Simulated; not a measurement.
# Ba2MnReO6: one candidate structure, part 2 of 4

Where does Ba2MnReO6 go from the start given, structure listed in a database for this formula (Fm-3m, No. 225)?

DFT r2SCAN, scalar-relativistic, plane waves, PAW.

**3. Rough relaxation on the coarse mesh**

input.yaml reads:

```yaml
crystal:
  lattice:
    - [0.0, 4.1442850072, 4.1442850072]
    - [4.1442850072, 0.0, 4.1442850072]
    - [4.1442850072, 4.1442850072, 0.0]
  atoms:
    - { symbol: Ba, position: [0.25, 0.25, 0.25] }
    - { symbol: Ba, position: [0.75, 0.75, 0.75] }
    - { symbol: Mn, position: [0.0, 0.0, 0.0], spin: 4.59 }
    - { symbol: Re, position: [0.5, 0.5, 0.5], spin: -0.44 }
    - { symbol: O, position: [0.7351, 0.2649, 0.7351] }
    - { symbol: O, position: [0.2649, 0.2649, 0.7351] }
    - { symbol: O, position: [0.7351, 0.7351, 0.2649] }
    - { symbol: O, position: [0.7351, 0.2649, 0.2649] }
    - { symbol: O, position: [0.2649, 0.7351, 0.2649] }
    - { symbol: O, position: [0.2649, 0.7351, 0.7351] }
basis:
  ecutwfc: 500
kpoints:
  mp_grid: { grid: [4, 4, 4] }
hamiltonian:
  xc: r2scan
scf:
  occupations: { method: gaussian, width: 0.1 }
  lower_state_search: "off"
output:
  forces: true
  stress: true
  eigenvalues: true
  populations: true
magnetization:
  spin_polarized: true
relax:
  adjacent_minimum: "off"
  f_tol: 0.04
  max_steps: 70
  cell: { stress_tol: 0.4 }
```

Command:

```
$ dft run input.yaml --threads 1 --pin off --max-ram 2560MiB --backend cpu --events-out ev --progress --plain --runs-dir out
```

Standard output:

```text
Warning: RAYON_NUM_THREADS=1 ignored (pool sized by the plan → 1); use --threads N
Engine: dft, aarch64-unknown-linux-gnu
Pseudopotentials: kind: paw
Pseudopotential: Ba, paw, valence charge 10, recommended cutoff 500 eV (meta_gga), Ba.paw
Pseudopotential: Mn, paw, valence charge 15, recommended cutoff 500 eV (meta_gga), Mn.paw
Pseudopotential: Re, paw, valence charge 15, recommended cutoff 500 eV (meta_gga), Re.paw
Pseudopotential: O, paw, valence charge 6, recommended cutoff 500 eV (meta_gga), O.paw
Functional definition: r2SCAN
  parameter k0 = 0.174
  parameter k1 = 0.065
  parameter a1 = 4.9479
  exchange = r2scan_x(k0 = k0, k1 = k1, a1 = a1)
  correlation = r2scan_c
Crystal: 10 atoms, lattice volume = 142.357 Å³
Basis set: ecut = 500 eV, 3695 PW (Γ), exchange–correlation on 180×180×180 points (64 copies of the dense FFT grid, shifted against one another)
Bands: 56, of which v1, the nominal top of the filled ones, is band 43 counted from 1 (42 counted from 0)
Symmetry: 48 space group operations
Space group: Fm-3m (ITA 225), of the structure as read, at distance tolerance 5.2e-5 Å
Magnetic group: BNS 225.116 (UNI 1618), of the structure as read, at distance tolerance 5.2e-5 Å
k-points: 8 of 64
Non-local potential: Ba, projectors of the file, l = 0: 3, l = 1: 2, l = 2: 2, l = 3: 2
Non-local potential: Mn, projectors of the file, l = 0: 3, l = 1: 2, l = 2: 3, l = 3: 1
Non-local potential: Re, projectors of the file, l = 0: 3, l = 1: 2, l = 2: 2, l = 3: 1
Non-local potential: O, projectors of the file, l = 0: 2, l = 1: 2, l = 2: 1
PAW form: soft (Blöchl's): semilocal exchange-correlation on the pseudo side does not see the compensation charge
PAW frozen core: Ba, regenerated for the run's functional (the file was generated under x = pbe(κ = 0.804, μ = 0.2195149727645171), c = pbe(β = 0.06672455060314922))
PAW frozen core: Mn, regenerated for the run's functional (the file was generated under x = pbe(κ = 0.804, μ = 0.2195149727645171), c = pbe(β = 0.06672455060314922))
PAW frozen core: Re, regenerated for the run's functional (the file was generated under x = pbe(κ = 0.804, μ = 0.2195149727645171), c = pbe(β = 0.06672455060314922))
PAW frozen core: O, regenerated for the run's functional (the file was generated under x = pbe(κ = 0.804, μ = 0.2195149727645171), c = pbe(β = 0.06672455060314922))
PAW one-centre angular grid: Ba, 302 points (default); XC on 160 Gauss nodes
PAW one-centre angular grid: Mn, 590 points (default); XC on 160 Gauss nodes
PAW one-centre angular grid: Re, 590 points (default); XC on 160 Gauss nodes
PAW one-centre angular grid: O, 302 points (default); XC on 160 Gauss nodes
Initial density: superposition of atomic densities (chi_scale 0.1, normalization cell, long waves kept (reshape's long-wave potential 0.01 eV rms))
Starting moments: Σ|m| = 5.03 μB on 2 of 10 sites
Initial wavefunctions: pseudopotential atomic-orbital guess
Functional: x = r2scan, c = r2scan; τ floored in thin density (d = 2e-4 eV/Å³)
SCF iter   1: F=-30083.331759 eV  HF=-30140.674801 eV  |F-HF|=5.73e1  |Δ(HF+E_count)|=         —  Δρ=1.14e-1 (↑5.87e-2 ↓1.14e-1)  dr2=6.41e1  dr2_τ=4.01e-1  dr2_m=1.17e0  M=4.000 μB ∫|m|=4.062 μB  β_m=0.30  ethr=3.10e-3  ⟨swp⟩=9.9  Hψ=4259  notcnv=0  defer=1
preconditioner: auto → Resta (q_TF=auto, 2.508 Å⁻¹)  ε∞=5.2  [insulator: Δε(μ)=0.169 eV  Ē_g=12.399 eV  σ=0.100 eV  W_gap=0.72  n_scr=26 (ndim 8)  ℏωp=25.3 eV  f_vac=0.000  D(μ)=3.14/eV (n_scr^D=14)  ε∞_Penn≈5.2]
spin=Collinear: Resta preconditioning applied to the charge; magnetization (m = ρ↑ − ρ↓) channel mixes plain (no charge-response kernel on spin).
SCF iter   2: F=-30133.091477 eV  HF=-30133.704140 eV  |F-HF|=6.13e-1  |Δ(HF+E_count)|=    6.97e0  Δρ=2.65e-2 (↑2.29e-2 ↓2.65e-2)  dr2=2.38e0  dr2_τ=3.43e-1  dr2_m=1.67e-1  M=3.777 μB ∫|m|=5.093 μB  β_m=1.00  ethr=3.10e-3  ⟨swp⟩=4.3  Hψ=2151  notcnv=0  defer=83  κ⁻¹=1.0e0(r=1)
preconditioner: auto → Kerker (q_TF=auto, 2.508 Å⁻¹)  [metal: Δε(μ)=0.027 eV  Ē_g=12.705 eV  σ=0.100 eV  W_gap=0.15  n_scr=26 (ndim 8)  ℏωp=25.3 eV  f_vac=0.000  D(μ)=5.21/eV (n_scr^D=50)]
spin=Collinear: Kerker preconditioning applied to the charge; magnetization (m = ρ↑ − ρ↓) channel mixes plain (no charge-response kernel on spin).
SCF iter   3: F=-30134.002774 eV  HF=-30134.257097 eV  |F-HF|=2.54e-1  |Δ(HF+E_count)|=   5.53e-1  Δρ=1.59e-2 (↑1.53e-2 ↓1.59e-2)  dr2=1.36e0  dr2_τ=1.44e-2  dr2_m=7.16e-2  M=4.000 μB ∫|m|=5.408 μB  β_m=1.00  ethr=2.77e-3  ⟨swp⟩=3.4  Hψ=1743  notcnv=0  defer=71  κ⁻¹=1.7e-3(r=2)
SCF iter   4: F=-30134.417456 eV  HF=-30134.400566 eV  |F-HF|=1.69e-2  |Δ(HF+E_count)|=   1.43e-1  Δρ=6.37e-3 (↑6.37e-3 ↓5.77e-3)  dr2=3.10e-1  dr2_τ=1.52e-2  dr2_m=7.85e-3  M=4.000 μB ∫|m|=5.467 μB  β_m=1.20  ethr=1.58e-3  ⟨swp⟩=4.1  Hψ=1770  notcnv=0  defer=85
Mixer restart at iter 4: flushing history
spin-set hold released at iteration 4 (site moments contracting): the magnetisation degrees of freedom join the quasi-Newton model from the next iteration; the mixer history was flushed
SCF iter   5: F=-30134.522622 eV  HF=-30134.446271 eV  |F-HF|=7.64e-2  |Δ(HF+E_count)|=   4.57e-2  Δρ=3.82e-3 (↑3.55e-3 ↓3.82e-3)  dr2=1.54e-1  dr2_τ=1.62e-3  dr2_m=4.71e-4  M=4.000 μB ∫|m|=5.493 μB  β_m=1.20  ethr=3.60e-4  ⟨swp⟩=2.3  Hψ=1271  notcnv=0  defer=86  κ⁻¹=1.0e0(r=1)
SCF iter   6: F=-30134.555868 eV  HF=-30134.560568 eV  |F-HF|=4.70e-3  |Δ(HF+E_count)|=   1.14e-1  Δρ=2.59e-3 (↑2.50e-3 ↓2.59e-3)  dr2=8.32e-2  dr2_τ=3.63e-4  dr2_m=1.86e-4  M=4.000 μB ∫|m|=5.514 μB  β_m=1.20  ethr=1.79e-4  ⟨swp⟩=2.2  Hψ=1610  notcnv=0  defer=86  κ⁻¹=1.6e-1(r=2)
SCF iter   7: F=-30134.573918 eV  HF=-30134.592752 eV  |F-HF|=1.88e-2  |Δ(HF+E_count)|=   3.22e-2  Δρ=1.45e-3 (↑1.45e-3 ↓1.38e-3)  dr2=3.01e-2  dr2_τ=1.21e-4  dr2_m=2.06e-5  M=4.000 μB ∫|m|=5.535 μB  β_m=1.20  ethr=9.68e-5  ⟨swp⟩=2.1  Hψ=1648  notcnv=0  defer=86  κ⁻¹=4.0e-2(r=3)
SCF iter   8: F=-30134.582169 eV  HF=-30134.581105 eV  |F-HF|=1.06e-3  |Δ(HF+E_count)|=   1.16e-2  Δρ=8.70e-4 (↑8.70e-4 ↓7.97e-4)  dr2=7.36e-3  dr2_τ=3.92e-5  dr2_m=1.05e-5  M=4.000 μB ∫|m|=5.544 μB  β_m=1.20  ethr=3.49e-5  ⟨swp⟩=2.1  Hψ=1708  notcnv=0  defer=86  κ⁻¹=7.9e-3(r=4)
SCF iter   9: F=-30134.584891 eV  HF=-30134.583169 eV  |F-HF|=1.72e-3  |Δ(HF+E_count)|=   2.06e-3  Δρ=5.12e-4 (↑3.33e-4 ↓5.12e-4)  dr2=1.35e-3  dr2_τ=1.33e-5  dr2_m=4.14e-5  M=4.000 μB ∫|m|=5.544 μB  β_m=1.20  ethr=8.56e-6  ⟨swp⟩=2.2  Hψ=1448  notcnv=0  defer=86  κ⁻¹=5.0e-3(r=5)
SCF iter  10: F=-30134.585353 eV  HF=-30134.584490 eV  |F-HF|=8.63e-4  |Δ(HF+E_count)|=   1.32e-3  Δρ=2.31e-4 (↑2.30e-4 ↓2.31e-4)  dr2=2.56e-4  dr2_τ=3.85e-6  dr2_m=5.19e-7  M=4.000 μB ∫|m|=5.543 μB  β_m=1.20  ethr=1.58e-6  ⟨swp⟩=2.0  Hψ=1556  notcnv=0  defer=86  κ⁻¹=2.7e-4(r=6)
SCF iter  11: F=-30134.585390 eV  HF=-30134.585341 eV  |F-HF|=4.90e-5  |Δ(HF+E_count)|=   8.51e-4  Δρ=1.18e-4 (↑1.18e-4 ↓1.14e-4)  dr2=7.32e-5  dr2_τ=1.04e-6  dr2_m=7.94e-7  M=4.000 μB ∫|m|=5.540 μB  β_m=1.20  ethr=2.97e-7  ⟨swp⟩=2.3  Hψ=1283  notcnv=0  defer=86  κ⁻¹=1.4e-4(r=7)
SCF iter  12: F=-30134.585523 eV  HF=-30134.585444 eV  |F-HF|=7.93e-5  |Δ(HF+E_count)|=   1.03e-4  Δρ=4.87e-5 (↑4.87e-5 ↓4.58e-5)  dr2=1.21e-5  dr2_τ=1.57e-7  dr2_m=6.81e-8  M=4.000 μB ∫|m|=5.539 μB  β_m=1.20  ethr=8.51e-8  ⟨swp⟩=2.7  Hψ=1547  notcnv=0  defer=86  κ⁻¹=1.5e-5(r=8)
SCF iter  13: F=-30134.585526 eV  HF=-30134.585506 eV  |F-HF|=2.08e-5  |Δ(HF+E_count)|=   6.16e-5  Δρ=2.95e-5 (↑2.76e-5 ↓2.95e-5)  dr2=4.64e-6  dr2_τ=4.98e-8  dr2_m=3.68e-8  M=4.000 μB ∫|m|=5.540 μB  β_m=1.20  ethr=1.40e-8  ⟨swp⟩=2.0  Hψ=1164  notcnv=0  defer=86  κ⁻¹=1.6e-5(r=8)
SCF iter  14: F=-30134.585529 eV  HF=-30134.585524 eV  |F-HF|=4.09e-6  |Δ(HF+E_count)|=   1.88e-5  Δρ=1.86e-5 (↑1.86e-5 ↓1.27e-5)  dr2=6.10e-7  dr2_τ=1.39e-8  dr2_m=3.15e-8  M=4.000 μB ∫|m|=5.540 μB  β_m=1.20  ethr=5.39e-9  ⟨swp⟩=2.0  Hψ=1485  notcnv=0  defer=86  κ⁻¹=5.8e-6(r=8)
SCF iter  15: F=-30134.585529 eV  HF=-30134.585528 eV  |F-HF|=6.95e-7  |Δ(HF+E_count)|=   3.54e-6  Δρ=1.25e-5 (↑1.25e-5 ↓9.97e-6)  dr2=3.56e-7  dr2_τ=6.36e-9  dr2_m=4.35e-9  M=4.000 μB ∫|m|=5.540 μB  β_m=1.20  ethr=7.09e-10  ⟨swp⟩=2.1  Hψ=1444  notcnv=0  defer=86  κ⁻¹=2.7e-6(r=8)
SCF iter  16: F=-30134.585529 eV  HF=-30134.585528 eV  |F-HF|=1.13e-6  |Δ(HF+E_count)|=   4.50e-7  Δρ=4.92e-6 (↑4.56e-6 ↓4.92e-6)  dr2=1.24e-7  dr2_τ=2.45e-9  dr2_m=3.71e-9  M=4.000 μB ∫|m|=5.540 μB  β_m=1.20  ethr=4.14e-10  ⟨swp⟩=2.1  Hψ=1485  notcnv=0  defer=86  κ⁻¹=8.0e-6(r=8)
SCF iter  17: F=-30134.585529 eV  HF=-30134.585529 eV  |F-HF|=2.03e-7  |Δ(HF+E_count)|=   9.77e-7  Δρ=2.56e-6 (↑2.44e-6 ↓2.56e-6)  dr2=4.51e-8  dr2_τ=5.35e-10  dr2_m=9.58e-10  M=4.000 μB ∫|m|=5.540 μB  β_m=1.20  ethr=1.16e-10  ⟨swp⟩=16.3  Hψ=4671  notcnv=0  κ⁻¹=1.3e-5(r=8)
SCF iter  18: F=-30134.585529 eV  HF=-30134.585529 eV  |F-HF|=1.28e-7  |Δ(HF+E_count)|=   9.23e-8  Δρ=1.71e-6 (↑1.71e-6 ↓1.20e-6)  dr2=7.22e-9  dr2_τ=2.72e-10  dr2_m=3.63e-10  M=4.000 μB ∫|m|=5.540 μB  ethr=5.25e-11  ⟨swp⟩=4.6  Hψ=3025  notcnv=0
SCF 1 converged in 18 iterations: F = -30134.585529 eV  dr2 = 7.22e-9
relax step   1: F+E_penalty+E_count = -30134.58552879 eV  Δ(F+E_penalty+E_count) = +0.000e0 eV  max|allowed force component| = 4.314e-1 eV/Å  Δτ_max = 0.0000 Å  P = -6.655 GPa  Ω = 142.357 Å³  (18 SCF iters, dr2 threshold 1.00e-7 eV, accepted)
[... 20 lines left out ...]
relax step   2: F+E_penalty+E_count = -30134.71090795 eV  Δ(F+E_penalty+E_count) = -1.254e-1 eV  max|allowed force component| = 1.383e-1 eV/Å  Δτ_max = 0.0041 Å  P = +2.037 GPa  Ω = 134.421 Å³  energy of the carried Pulay correction = +3.440e-3 eV  (11 SCF iters, dr2 threshold 1.00e-6 eV, accepted)
[... 14 lines left out ...]
relax step   3: F+E_penalty+E_count = -30134.72005251 eV  Δ(F+E_penalty+E_count) = -9.145e-3 eV  max|allowed force component| = 4.759e-3 eV/Å  Δτ_max = 0.0008 Å  P = -0.156 GPa  Ω = 136.186 Å³  energy of the carried Pulay correction = +2.658e-3 eV  (8 SCF iters, dr2 threshold 1.00e-6 eV, accepted)
[... 12 lines left out ...]
relax step   4: F+E_penalty+E_count = -30134.71729724 eV  Δ(F+E_penalty+E_count) = +2.755e-3 eV  max|allowed force component| = 4.418e-3 eV/Å  Δτ_max = 0.0000 Å  P = -0.146 GPa  Ω = 136.186 Å³  stress off target by 1.46e-1 GPa  SCF on the basis re-selected at this cell (its energy is not comparable with the rows above)  (7 SCF iters)
basis re-selected at this cell: Δ(F+E_penalty+E_count) = +2.755e-3 eV, ΔP = +0.010 GPa vs the last step (what re-selecting the basis moved, of the pressure what is left beyond the Pulay correction that the steps carried, after the strain that the cell walked since its last selection, with what the two solves' SCF thresholds leave and, on support functions, any second-order correction that the steps lacked; it is no measure of the basis error at this ecutwfc). This SCF's stress stands 1.46e-1 GPa from its target on what of the cell is left free (relax.cell.stress_tol is 4.00e-1 GPa) and its largest allowed force component is 4.42e-3 eV/Å (relax.f_tol is 4.00e-2 eV/Å): within both
SCF converged after 7 iterations
Stability not checked: this state was not tested for a lower state beside it, because the mixer in use, unlike msr1, does not test its closes by its own steps (another_mixer; see scf.mixing.algorithm and scf.lower_state_search)
Magnetization: 4.0000 μB (45.0000 up, 41.0000 down)
Absolute magnetization: 5.4801 μB (∫|ρ↑−ρ↓|, with the PAW one-centre terms)
Spin contamination: 0.8241 ħ² per cell (⟨S²⟩ above its minimum at these occupations)
Per-site moments (μB) at R_I (Å): [(-0.008256741669348604, 1.192086787072555), (-0.008256741669348698, 1.1920867870725544), (4.114017004431313, 0.8910639023578584), (-0.37192829113397086, 0.7933859559699742), (0.022890092792248712, 0.7933859559699749), (0.022890092792248577, 0.7933859559699742), (0.022890092792248525, 0.7933859559699745), (0.022890092792248552, 0.7933859559699742), (0.022890092792248615, 0.7933859559699742), (0.022890092792248563, 0.7933859559699749)]
Free energy (F): -30134.717297 eV
Harris-Foulkes:  -30134.717297 eV  (|F-HF|=1.84e-9)
Internal energy: -30134.698961 eV  (E = F + TS)
E sigma→0 (E₀):  -30134.708129 eV
Entropy (-TS):   -0.018337 eV (-1.834 meV/atom)
Fermi energy:    12.413780 eV
--- Per-component energies (eV) ---
  E_band       = -531.030878
  E_kinetic    = 2237.558160
  E_local      = -6328.115414  (includes V_loc(G=0)·N_el)
  E_nonlocal   = 699.742334
  E_hartree    = 2483.755167
  E_xc         = -1252.152299
  E_vxc        = -1431.033120  (∫ρ·V_xc dr)
  E_paw        = -21469.510029  (= ΣΔE_a)
  E_vpaw       = -760.005791  (= ΣTr[D̂ρ^β])
  E_aug_tail   = 0.006406  (compensation charges beyond the density's cutoff)
  E_vtau       = 83.306831  (kinetic-family band-sum trace: ∫τ·v_τ [+ j·A + Jᵃ·Aᵃ] dr)
  E_ewald      = -6505.178559
  E_core_change = -0.804727  (= ΣΔE_core)
  E_smearing   = -0.018337  (= −TS)
  E_closure    = 0.000000  (closes the sum)
  Σ components = -30134.717297   (vs F -30134.717297, Δ=0.00e0)
--- Forces (eV/Å), atoms counted from 1 ---
  atom   1  Ba     0.00000000     0.00000000     0.00000000
  atom   2  Ba    -0.00000000    -0.00000000    -0.00000000
  atom   3  Mn     0.00000000    -0.00000000     0.00000000
  atom   4  Re     0.00000000    -0.00000000    -0.00000000
  atom   5  O     -0.00000000    -0.00441794    -0.00000000
  atom   6  O      0.00000000    -0.00000000     0.00441794
  atom   7  O     -0.00000000     0.00000000    -0.00441794
  atom   8  O      0.00441794     0.00000000     0.00000000
  atom   9  O     -0.00000000     0.00441794    -0.00000000
  atom  10  O     -0.00441794     0.00000000    -0.00000000
  max |Σ_I F_I| component: 2.05e-17 eV/Å
--- Stress (GPa, compression-positive) ---
       -0.145635      -0.000000      -0.000000
       -0.000000      -0.145635      -0.000000
       -0.000000      -0.000000      -0.145635
  P = ⅓ Tr σ = -0.1456 GPa (-1.456 kbar)
--- Band table (eV; the first three rows and the last of 16) ---
  k-point 0 ↑: bands = ["-72.2111", "-72.1650", "-39.7166", "-39.7166", "-39.7166", "-33.2907", "-33.2907", "-33.2907", "-15.6760", "-15.4618", "-8.4073", "-7.7475", "-7.7475", "-7.2311", "-7.2311", "-7.2311", "-1.0386", "-1.0386", "-1.0386", "-0.4280", "-0.4280", "-0.4280", "4.4246", "4.8687", "4.8687", "6.4192", "6.4192", "6.4192", "7.2528", "7.2528", "7.2528", "8.6639", "8.6639", "8.6639", "9.4152", "9.4152", "9.4152", "9.7023", "9.7023", "9.7023", "9.7867", "9.7867", "9.7867", "10.8984", "10.8984", "13.3898", "13.3898", "13.3898", "15.4551", "15.4551", "16.8433", "16.9799", "16.9799", "16.9799", "18.8366", "18.8366"]
[... 3 lines left out ...]
--- Relaxed structure (3 steps of the walk, 3 accepted, 1 SCFs on fresh bases) ---
  F+E_penalty+E_count = -30134.71729724 eV   max|allowed force component| = 4.418e-3 eV/Å   (the final SCF, on the basis selected at the relaxed cell)
  cell:  # Å, volume = 136.1860 Å³
    - [-7.388289447698606e-34, 4.083514808067474, 4.083514808067474]
    - [4.083514808067474, -5.350140634540369e-34, 4.083514808067474]
    - [4.083514808067474, 4.083514808067474, -8.152595252632943e-34]
  atoms:
    - { symbol: Ba, position: [0.25, 0.25, 0.25] }
    - { symbol: Ba, position: [0.7500000000000001, 0.7500000000000001, 0.7500000000000001] }
    - { symbol: Mn, position: [-4.447434696270038e-20, 1.0464552226516811e-20, 1.0464552226517535e-20] }
    - { symbol: Re, position: [0.5, 0.5, 0.5] }
    - { symbol: O, position: [0.7355029899072137, 0.26449701009278626, 0.7355029899072139] }
    - { symbol: O, position: [0.2644970100927864, 0.2644970100927864, 0.7355029899072136] }
    - { symbol: O, position: [0.7355029899072137, 0.7355029899072137, 0.26449701009278626] }
    - { symbol: O, position: [0.7355029899072136, 0.2644970100927864, 0.26449701009278637] }
    - { symbol: O, position: [0.2644970100927864, 0.7355029899072136, 0.26449701009278637] }
    - { symbol: O, position: [0.26449701009278626, 0.7355029899072137, 0.7355029899072139] }
--- Löwdin populations: 10 sites ---
  site symbol       q [e]    m [muB]
     0     Ba      8.2476    -0.0125
     1     Ba      8.2476    -0.0125
     2     Mn     13.7320     4.5288
     3     Re     13.2196    -0.6270
     4      O      6.9583     0.0246
     5      O      6.9583     0.0246
     6      O      6.9583     0.0246
     7      O      6.9583     0.0246
     8      O      6.9583     0.0246
     9      O      6.9583     0.0246
  spilling = 0.009345 (of n_electrons = 86.000000)
```

It took 1.9 min on 1 thread of Arm Neoverse V2, shared host; peak memory 0.94 GiB.

Relaxation path:

| step | energy from step 1 (eV/cell) | largest force component (eV/Å) | pressure (GPa) | volume (Å³) |
| --- | --- | --- | --- | --- |
| 1 | 0.0000 | 0.4314 | -6.65 | 142.36 |
| 2 | -0.1254 | 0.1383 | 2.04 | 134.42 |
| 3 | -0.1345 | 0.0048 | -0.16 | 136.19 |
| 4 | -0.1318 | 0.0044 | -0.15 | 136.19 |

Step 1 is the start. Step 4 repeats the geometry before it on a plane-wave basis chosen anew for that cell, so its energy need not be comparable with the rows above.

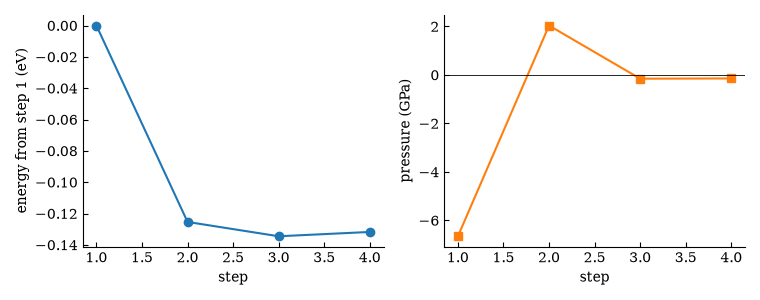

Energy and pressure along the relaxation.

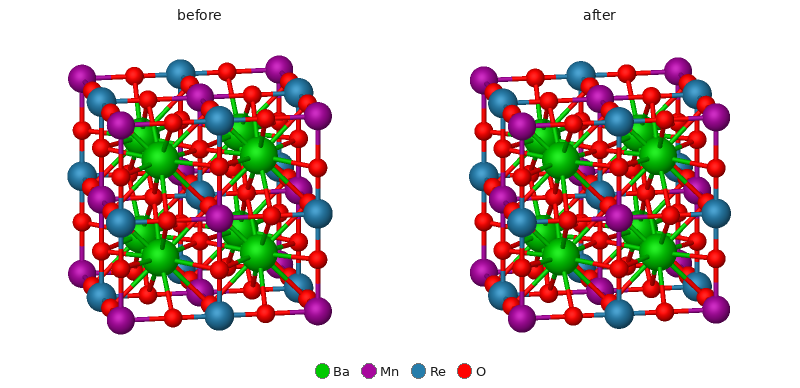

Before and after, at one scale.

Lengths and angles in the start's conventional setting:

|  | before | after | change |
| --- | --- | --- | --- |
| a (Å) | 8.289 | 8.167 | -1.5 % |
| b (Å) | 8.289 | 8.167 | -1.5 % |
| c (Å) | 8.289 | 8.167 | -1.5 % |
| volume (Å³/atom) | 14.24 | 13.62 | -4.3 % |
| shortest distance (Å) | 1.949 | 1.923 | -1.3 % |
| space group (0.01 Å) | Fm-3m | Fm-3m | same |

The run keeps the 48 symmetry operations of the start, so it could not have lowered the symmetry.

Per atom:

| atom | moment in the atom's sphere (μB) | Löwdin electrons |
| --- | --- | --- |
| Ba1 | -0.01 | 8.25 |
| Ba2 | -0.01 | 8.25 |
| Mn3 | 4.11 | 13.73 |
| Re4 | -0.37 | 13.22 |
| O5 | 0.02 | 6.96 |
| O6 | 0.02 | 6.96 |
| O7 | 0.02 | 6.96 |
| O8 | 0.02 | 6.96 |
| O9 | 0.02 | 6.96 |
| O10 | 0.02 | 6.96 |

The Löwdin counts miss 0.80 of the 86 electrons, which the atomic orbitals do not span, so they are no charges.

(Part 2 of 4 ends here.)
